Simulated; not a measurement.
# Reflectivity of In

In, tetragonal, space group I4/mmm (No. 139), a = 3.251 Å and c = 4.947 Å. The program computed the response with LDA, from independent transitions between the bands, on a mesh of 18 × 18 × 18 k-points. The carriers enter as a Drude term with a damping of 0.05 eV, which is set by hand. The field points across the optic axis.

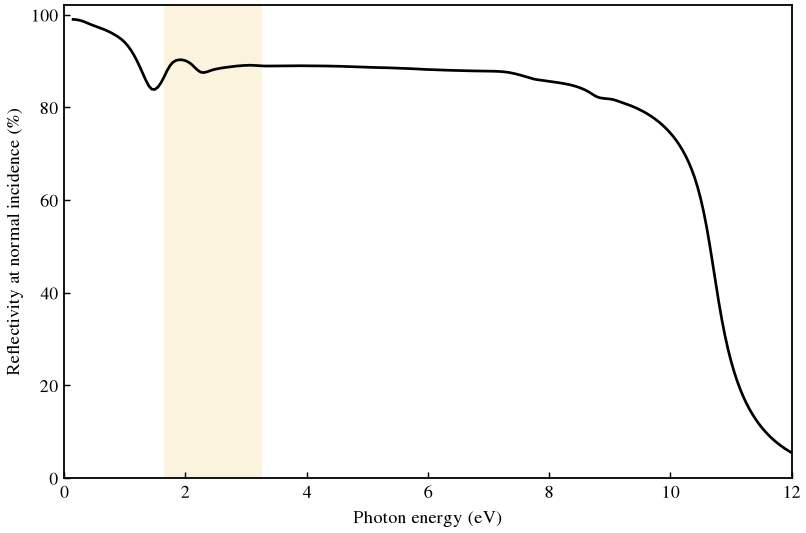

At 0.5 eV the metal reflects 98 % of the light. Within the visible range (shaded) the value runs between 87 and 90 %. Reflectivity falls under one half at 10.7 eV. The carriers alone would have a plasma energy of 10.2 eV; transitions between bands shape the curve as well.

Local fields are left out. Spin–orbit coupling, sizeable for In, isn't included.

Cost of the run (SCF and optical response, LDA, In, 1 atom, k-mesh 14×14×14, cutoff 420 eV, dense mesh 18×18×18): 37 s of wall time on 4 threads of Intel Xeon at 2.50GHz (Skylake/Cascade Lake), shared host.
